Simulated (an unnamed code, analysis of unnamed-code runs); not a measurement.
**Core levels around Cl_i in Li2ZnCl4 (Fd-3m)**

Aim: core-level binding energies of the atoms next to Cl_i in Li2ZnCl4 (Fd-3m), against far atoms. Model: a cell of 56 host atoms with 1 Cl put in, relaxed beforehand.

Main program and level: unnamed code; plane-wave PAW DFT, PBEsol; single point of a charged defect supercell with a full core hole on one atom; PAW set soft_1.

**1. The structure**

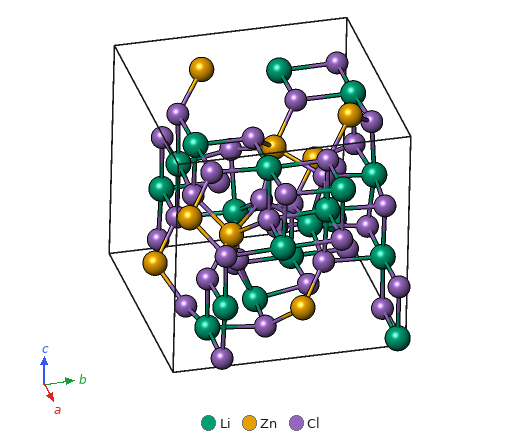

The starting structure, seen slightly off an axis (lithium teal, zinc orange, chlorine purple). Some periodic images of atoms are drawn too.

The cell holds 57 atoms: 16 Li, 8 Zn and 33 Cl. Cell: a = 10.232 Å, b = 10.232 Å, c = 10.232 Å, α = 90.0°, β = 90.0°, γ = 90.0°. It derives from Li2ZnCl4 (space group Fd-3m). Nearest the centre at fractional (0.125, 0.409, 0.341): Cl57 at 0.61 Å, Zn18 at 2.17 Å, Zn21 at 2.25 Å, Cl33 at 2.72 Å, Cl46 at 2.85 Å, Li10 at 2.88 Å, Cl41 at 2.92 Å, Cl53 at 2.96 Å. The cell carries charge −1.

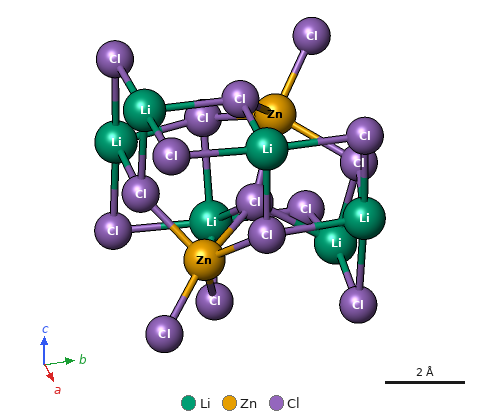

The atoms within 5 Å of the centre.

The cell's shortest repeat is 10.2 Å.

**2. A core hole on one atom**

The cell is charged (−1), so each hole is a run of its own, at one more unit of charge.

File core.qm1.Zn_a/input.yaml:

```yaml
crystal:
  lattice:
    - [10.23227833, 0.0, 0.0]
    - [0.0, 10.23227833, 0.0]
    - [0.0, 0.0, 10.23227833]
  atoms:
    - { symbol: Li, position: [0.37621265643, 0.37175463166, 0.61983205608] }
    - { symbol: Li, position: [0.37563329048, 0.8727115224, 0.12536275774] }
    - { symbol: Li, position: [0.91257127981, 0.36512835627, 0.1460596261] }
    - { symbol: Li, position: [0.87763572958, 0.87088929106, 0.62713316669] }
    - { symbol: Li, position: [0.37019772919, 0.12503391825, 0.88226270036] }
    - { symbol: Li, position: [0.37034320542, 0.6298329602, 0.38192393316] }
    - { symbol: Li, position: [0.86810803646, 0.1278717801, 0.38210956386] }
    - { symbol: Li, position: [0.87601849739, 0.62071179226, 0.87765117647] }
    - { symbol: Li, position: [0.12362871491, 0.12589794217, 0.6196088787] }
    - { symbol: Li, position: [0.11925549437, 0.62989374259, 0.16751589435] }
    - { symbol: Li, position: [0.62600800314, 0.12672766209, 0.12373437555] }
    - { symbol: Li, position: [0.62790664204, 0.62145307931, 0.6271682862] }
    - { symbol: Li, position: [0.13258943332, 0.39631471955, 0.84751398159] }
    - { symbol: Li, position: [0.13177373354, 0.89760317921, 0.37653020101] }
    - { symbol: Li, position: [0.61241876417, 0.37328554947, 0.37099481784] }
    - { symbol: Li, position: [0.62621819366, 0.87372689286, 0.87644154808] }
    - { symbol: Zn, position: [0.00076642108, -0.00066486981, -0.00274036291] }
    - { symbol: Zn, position: [0.00148848303, 0.4997404465, 0.48801730663] }
    - { symbol: Zn_a, position: [0.50366933261, -0.00067207328, 0.50348724939] }
    - { symbol: Zn, position: [0.49904411019, 0.49791187524, 0.00113409851] }
    - { symbol: Zn, position: [0.24623107926, 0.25529534655, 0.2413960538] }
    - { symbol: Zn, position: [0.24870818054, 0.75363896938, 0.75000909528] }
    - { symbol: Zn, position: [0.74820932718, 0.25190813787, 0.7508503651] }
    - { symbol: Zn, position: [0.74946449179, 0.74997812861, 0.25370684278] }
    - { symbol: Cl, position: [0.38614989351, 0.11619222662, 0.12577931521] }
    - { symbol: Cl, position: [0.38049750454, 0.62334810359, 0.62635716595] }
    - { symbol: Cl, position: [0.8747640528, 0.11765649284, 0.62600127279] }
    - { symbol: Cl, position: [0.88023819528, 0.61944795903, 0.12911947274] }
    - { symbol: Cl, position: [0.3809553296, 0.37211983987, 0.86205085733] }
    - { symbol: Cl, position: [0.37811391349, 0.87607533982, 0.37093733812] }
    - { symbol: Cl, position: [0.83222633308, 0.36166840236, 0.39919236244] }
    - { symbol: Cl, position: [0.86864949723, 0.86595006824, 0.87499681622] }
    - { symbol: Cl, position: [0.38595270944, 0.37461115285, 0.37738927346] }
    - { symbol: Cl, position: [0.38274311273, 0.87495176301, 0.88058561271] }
    - { symbol: Cl, position: [0.87899657796, 0.37860596869, 0.87510860221] }
    - { symbol: Cl, position: [0.87368363962, 0.88222882663, 0.38052875024] }
    - { symbol: Cl, position: [0.37368158785, 0.12626268622, 0.62992015904] }
    - { symbol: Cl, position: [0.3655691778, 0.62172602387, 0.1310211905] }
    - { symbol: Cl, position: [0.8717172732, 0.12532874857, 0.1284579404] }
    - { symbol: Cl, position: [0.87473562945, 0.6252502554, 0.62519345108] }
    - { symbol: Cl, position: [0.13114972665, 0.37064766709, 0.62357309759] }
    - { symbol: Cl, position: [0.12881233463, 0.87457701787, 0.13015899279] }
    - { symbol: Cl, position: [0.63036404551, 0.37235564925, 0.12610069303] }
    - { symbol: Cl, position: [0.62994933644, 0.86910410856, 0.63164967533] }
    - { symbol: Cl, position: [0.13098516521, 0.09911376322, 0.85203490982] }
    - { symbol: Cl, position: [0.13791335206, 0.67960434783, 0.40304012965] }
    - { symbol: Cl, position: [0.62640011112, 0.1244424429, 0.37058734117] }
    - { symbol: Cl, position: [0.62992364603, 0.62829732678, 0.87528950072] }
    - { symbol: Cl, position: [0.13879669319, 0.31505095026, 0.05219841656] }
    - { symbol: Cl, position: [0.12000038543, 0.884389013, 0.62706769859] }
    - { symbol: Cl, position: [0.61466187871, 0.37924503772, 0.62858853517] }
    - { symbol: Cl, position: [0.62254850758, 0.87503066643, 0.12136630861] }
    - { symbol: Cl, position: [0.12091234912, 0.12213314566, 0.37821683189] }
    - { symbol: Cl, position: [0.12236191481, 0.62724129952, 0.88156320281] }
    - { symbol: Cl, position: [0.62209962771, 0.11961186895, 0.87885008168] }
    - { symbol: Cl, position: [0.61752186505, 0.62476651436, 0.38041319616] }
    - { symbol: Cl, position: [0.09123902648, 0.42604443488, 0.29594597789] }
basis:
  ecutwfc: 420
  xc_grid: 2
hamiltonian:
  xc: pbesol
  pseudopotentials:
    kind: paw
    core_hole: { Zn_a: "2p" }
    paw: { folder: soft_1 }
    xc_functional: pbe
kpoints:
  mp_grid: { grid: [1, 1, 1] }
magnetization:
  spin_polarized: true
  initial_magnetization: 0
  spin_locking: { lock_magnetization: hard }
scf:
  occupations: { method: fermi_dirac, width: 0.01 }
  max_iter: 60
output: {}
```

Command:

```bash
dft run input.yaml --threads 4 --pin off --max-ram 7536MiB --backend cpu --events-out ev --progress --plain --runs-dir out
```

Numbers of over 12 decimals in the logs are rounded to 6 here.

What it wrote:

```text
[... repeated set-up lines and file paths are left out, and long positions are rounded to six places ...]
Engine: dft, aarch64-unknown-linux-gnu
Pseudopotentials: kind: paw
Pseudopotential: Li, paw, valence charge 3, recommended cutoff 420 eV (normal), soft_1/Li.paw
Pseudopotential: Zn, paw, valence charge 12, recommended cutoff 420 eV (normal), soft_1/Zn.paw
Pseudopotential: Zn_a, paw, valence charge 13, recommended cutoff 420 eV (normal), soft_1/Zn.paw, 2p core hole on 1 atom (core spin parallel to the valence's): core energy change +1341.911691 eV an atom, in the total energy; scattering error 0.022 eV; [...]
Pseudopotential: Cl, paw, valence charge 7, recommended cutoff 420 eV (normal), soft_1/Cl.paw
Several datasets of one element share the cell: Zn, Zn_a
Functional definition: PBEsol
  exchange = pbesol_x
  correlation = pbesol_c
Crystal: 57 atoms, lattice volume = 1071.315 Å³
Basis set: ecut = 420 eV, 20863 PW (Γ), exchange–correlation on 144×144×144 points (8 copies of the dense FFT grid, shifted against one another)
Bands: 245, of which v1, the nominal top of the filled ones, is band 188 counted from 1 (187 counted from 0)
Symmetry: 1 space group operations
Space group: P1 (ITA 1), of the structure as read, at distance tolerance 1.0e-4 Å
k-points: 1
Non-local potential: Li, projectors of the file, l = 0: 3, l = 1: 2, l = 2: 1
Non-local potential: Zn, projectors of the file, l = 0: 2, l = 1: 2, l = 2: 3, l = 3: 1
Non-local potential: Zn_a, projectors of the file, l = 0: 2, l = 1: 2, l = 2: 3, l = 3: 1
Non-local potential: Cl, projectors of the file, l = 0: 2, l = 1: 2, l = 2: 1
PAW form: soft (Blöchl's): semilocal exchange-correlation on the pseudo side does not see the compensation charge
PAW frozen core: Zn, regenerated for the run's functional, and the local potential with it (the file was generated under x = pbe(κ = 0.804, μ = 0.219515), c = pbe(β = 0.066725))
PAW frozen core: Zn_a, regenerated for the run's functional, and the local potential with it (the file was generated under x = pbe(κ = 0.804, μ = 0.219515), c = pbe(β = 0.066725))
PAW frozen core: Cl, regenerated for the run's functional, and the local potential with it (the file was generated under x = pbe(κ = 0.804, μ = 0.219515), c = pbe(β = 0.066725))
PAW one-centre angular grid: Li, 110 points (default); XC on 64 Gauss nodes
PAW one-centre angular grid: Zn, 590 points (default); XC on 64 Gauss nodes
PAW one-centre angular grid: Zn_a, 590 points (default); XC on its mesh's 2673 points in the sphere
PAW one-centre angular grid: Cl, 110 points (default); XC on 64 Gauss nodes
Initial density: superposition of atomic densities (chi_scale 0.1, normalization cell, long waves kept (reshape's long-wave potential 0.15 eV rms))
Initial wavefunctions: pseudopotential atomic-orbital guess
Functional: x = pbesol(κ = 0.804, μ = 0.123457), c = pbesol(β = 0.046)
SCF iter   1: F=—  HF=-63577.632039 eV  |F-HF|=—  |Δ(HF+E_count)|=         —  Δρ=4.14e-2 (↑4.14e-2 ↓4.14e-2)  dr2=4.73e1  dr2_m=1.16e-9  M=0.000 μB ∫|m|=0.000 μB  β_m=0.30  ethr=3.10e-3  ⟨swp⟩=7.0  Hψ=2326  notcnv=0  defer=90
preconditioner: auto → Resta (q_TF=auto, 2.291 Å⁻¹)  ε∞=3.4  [insulator: Δε(μ)=1.876 eV  Ē_g=13.386 eV  σ=0.010 eV  W_gap=1.00  n_scr=202 (ndim 8)  ℏωp=20.7 eV  f_vac=0.000  D(μ)=0.00/eV (n_scr^D=0)  ε∞_Penn≈3.4]
spin=Collinear: Resta preconditioning applied to the charge; magnetization (m = ρ↑ − ρ↓) channel mixes plain (no charge-response kernel on spin).
SCF iter   2: F=—  HF=-63564.427642 eV  |F-HF|=—  |Δ(HF+E_count)|=    1.32e1  Δρ=1.96e-2 (↑1.96e-2 ↓1.94e-2)  dr2=1.23e1  dr2_m=1.30e-3  M=0.000 μB ∫|m|=0.032 μB  β_m=0.42  ethr=3.10e-3  ⟨swp⟩=3.0  Hψ=924  notcnv=0  defer=106
SCF iter   3: F=—  HF=-63560.278450 eV  |F-HF|=—  |Δ(HF+E_count)|=    4.15e0  Δρ=4.96e-3 (↑4.96e-3 ↓4.86e-3)  dr2=1.24e0  dr2_m=2.87e-4  M=0.000 μB ∫|m|=0.037 μB  β_m=0.54  ethr=3.10e-3  ⟨swp⟩=3.0  Hψ=744  notcnv=0  defer=106
SCF iter   4: F=—  HF=-63560.139798 eV  |F-HF|=—  |Δ(HF+E_count)|=   1.39e-1  Δρ=2.01e-3 (↑2.01e-3 ↓2.01e-3)  dr2=1.79e-1  dr2_m=4.58e-5  M=0.000 μB ∫|m|=0.039 μB  β_m=0.77  ethr=3.31e-4  ⟨swp⟩=5.0  Hψ=940  notcnv=0  defer=102
SCF iter   5: F=—  HF=-63560.244327 eV  |F-HF|=—  |Δ(HF+E_count)|=   1.05e-1  Δρ=7.96e-4 (↑7.96e-4 ↓7.53e-4)  dr2=1.76e-2  dr2_m=8.57e-6  M=0.000 μB ∫|m|=0.041 μB  β_m=0.69  ethr=4.75e-5  ⟨swp⟩=5.0  Hψ=764  notcnv=0  defer=102
SCF iter   6: F=—  HF=-63560.237466 eV  |F-HF|=—  |Δ(HF+E_count)|=   6.86e-3  Δρ=2.53e-4 (↑2.39e-4 ↓2.53e-4)  dr2=2.06e-3  dr2_m=5.36e-6  M=0.000 μB ∫|m|=0.040 μB  β_m=0.72  ethr=4.69e-6  ⟨swp⟩=3.5  Hψ=846  notcnv=0  defer=102
SCF iter   7: F=—  HF=-63560.238281 eV  |F-HF|=—  |Δ(HF+E_count)|=   8.15e-4  Δρ=1.68e-4 (↑1.68e-4 ↓1.68e-4)  dr2=6.81e-4  dr2_m=2.16e-7  M=0.000 μB ∫|m|=0.040 μB  β_m=0.77  ethr=5.49e-7  ⟨swp⟩=2.0  Hψ=832  notcnv=0  defer=102
SCF iter   8: F=—  HF=-63560.238476 eV  |F-HF|=—  |Δ(HF+E_count)|=   1.95e-4  Δρ=7.41e-5 (↑7.41e-5 ↓7.40e-5)  dr2=1.44e-4  dr2_m=3.75e-9  M=0.000 μB ∫|m|=0.040 μB  β_m=0.69  ethr=1.81e-7  ⟨swp⟩=2.0  Hψ=655  notcnv=0  defer=102
SCF iter   9: F=—  HF=-63560.238517 eV  |F-HF|=—  |Δ(HF+E_count)|=   4.13e-5  Δρ=1.96e-5 (↑1.96e-5 ↓1.96e-5)  dr2=1.11e-5  dr2_m=4.24e-9  M=0.000 μB ∫|m|=0.040 μB  β_m=0.65  ethr=3.83e-8  ⟨swp⟩=2.0  Hψ=724  notcnv=0  defer=102
SCF iter  10: F=—  HF=-63560.239463 eV  |F-HF|=—  |Δ(HF+E_count)|=   9.45e-4  Δρ=5.12e-6 (↑5.12e-6 ↓5.11e-6)  dr2=1.20e-6  dr2_m=2.98e-9  M=0.000 μB ∫|m|=0.040 μB  β_m=0.82  ethr=2.94e-9  ⟨swp⟩=2.0  Hψ=656  notcnv=0  defer=102
SCF iter  11: F=—  HF=-63560.239465 eV  |F-HF|=—  |Δ(HF+E_count)|=   1.91e-6  Δρ=1.50e-6 (↑1.50e-6 ↓1.50e-6)  dr2=1.12e-7  dr2_m=8.65e-11  M=0.000 μB ∫|m|=0.040 μB  β_m=0.83  ethr=3.20e-10  ⟨swp⟩=2.0  Hψ=728  notcnv=0  defer=102
SCF iter  12: F=-63560.239465 eV  HF=-63560.239465 eV  |F-HF|=1.85e-8  |Δ(HF+E_count)|=   1.24e-7  Δρ=8.85e-7 (↑8.76e-7 ↓8.85e-7)  dr2=2.23e-8  dr2_m=8.62e-13  M=0.000 μB ∫|m|=0.040 μB  ethr=2.66e-11  ⟨swp⟩=3.0  Hψ=986  notcnv=0
SCF 1 converged in 12 iterations: F = -63560.239465 eV  dr2 = 2.23e-8
  greatest PAW one-centre occupation: 1.000 electrons in one spin orbital (limit 2), on the Li atom at site 13 (counted from 0), in its partial waves of l = 0
SCF converged after 12 iterations
Stability checked in part: among states of this total moment the steps that led to this state did not find it unstable. No probe was made; neither looks for a lower state of another moment (fixed_total_moment; see scf.lower_state_search)
Magnetization: 0.0000 μB (188.0000 up, 188.0000 down)
Absolute magnetization: 0.0694 μB (∫|ρ↑−ρ↓|, with the PAW one-centre terms)
Spin contamination: 0.0004 ħ² per cell (⟨S²⟩ above its minimum at these occupations)
Per-site moments (μB) at R_I (Å): [(-1.2801803860274349e-5, 1.007625), (-1.677039199886125e-5, 1.028647), (6.567477829642539e-8, 1.017373), [... 54 left out ...]
Free energy (F): -63560.239465 eV
Harris-Foulkes:  -63560.239465 eV  (|F-HF|=1.85e-8)
Internal energy: -63560.239465 eV  (E = F + TS)
E sigma→0 (E₀):  -63560.239465 eV
Fermi energy:    4.507471 (↑ 4.504883, ↓ 4.513074) eV
--- Per-component energies (eV) ---
  E_band       = -2143.724753
  E_kinetic    = 6473.743381
  E_local      = -28683.754843  (includes V_loc(G=0)·N_el)
  E_nonlocal   = 7306.439285
  E_hartree    = 10448.213064
  E_xc         = -4277.081569
  E_vxc        = -4432.241738  (∫ρ·V_xc dr)
  E_paw        = -36329.019693  (= ΣΔE_a)
  E_vpaw       = -3704.358888  (= ΣTr[D̂ρ^β])
  E_aug_tail   = 0.005649  (compensation charges beyond the density's cutoff)
  E_ewald      = -19848.866183
  E_core_change = 1350.081445  (= ΣΔE_core)
  E_smearing   = -0.000000  (= −TS)
  E_closure    = -0.000000  (closes the sum)
  Σ components = -63560.239465   (vs F -63560.239465, Δ=0.00e0)
```

Run time: 15 s. Hardware: 4 threads of Arm Neoverse V2, shared host; peak memory 1.7 GiB.

In the SCF lines HF is the Harris–Foulkes energy and dr2 the Hartree energy of the density residual, in eV; the loop may stop once dr2 is under the threshold and the program's other checks hold. Hψ counts applications of the Hamiltonian.

**3. The other atoms**

The same input with the label on another atom. Differences of total energies between atoms of one element are shifts of the binding energy; the hole's own image term cancels, but its interaction with the images of the charged defect depends on where it sits, and is left in.

| atom | shell | distance (Å) | shift from the farthest atom (eV) | time |
| --- | --- | --- | --- | --- |
| Cl57 | 2p | 0.60 | -0.58 | 14 s |
| Cl33 | 2p | 2.72 | -0.11 | 15 s |
| Cl46 | 2p | 2.85 | -0.62 | 15 s |
| Cl55 | 2p | 7.55 | +0.00 | 15 s |
| Zn18 | 2p | 2.17 | -0.23 | 15 s |
| Zn21 | 2p | 2.25 | -0.20 | 15 s |
| Zn19 | 2p | 5.94 | +0.00 | 15 s |

**4. Summary of results**

| Property | Result |
| --- | --- |
| shift of Cl 2p on Cl46, 2.8 Å from the centre | -0.62 eV |
| shift of Cl 2p on Cl57, 0.6 Å from the centre | -0.58 eV |
| shift of Zn 2p on Zn18, 2.2 Å from the centre | -0.23 eV |
| shift of Zn 2p on Zn21, 2.2 Å from the centre | -0.20 eV |

**Reading.** The largest shift is -0.62 eV, on Cl46: a lower binding energy, as for an atom that has gained charge or whose hole is screened by the defect's electrons. Total-energy differences hold the final-state screening. The far atom is only some ångströms off, so it stands for the bulk roughly; holes see their images. Keep in mind: sampling at the zone centre alone can move energies of charged and open-shell states by tenths of an eV or more in cells of this size; PBEsol makes the gap too small and tends to spread out bound carriers.

[Logs are printed without paths, hosts, clocks, repeated set-up lines and the standing remarks that a program may print on its own settings, such as how far it seeks lower states.]

[Hosts, paths, dates, database ids (printed as entryN), source tags and the programs' standing remarks are cut or masked in the printed files.]

[For some hosts the program warned that the k-mesh of the response run may be too coarse for force constants and the static dielectric constant; such warnings are not shown here.]
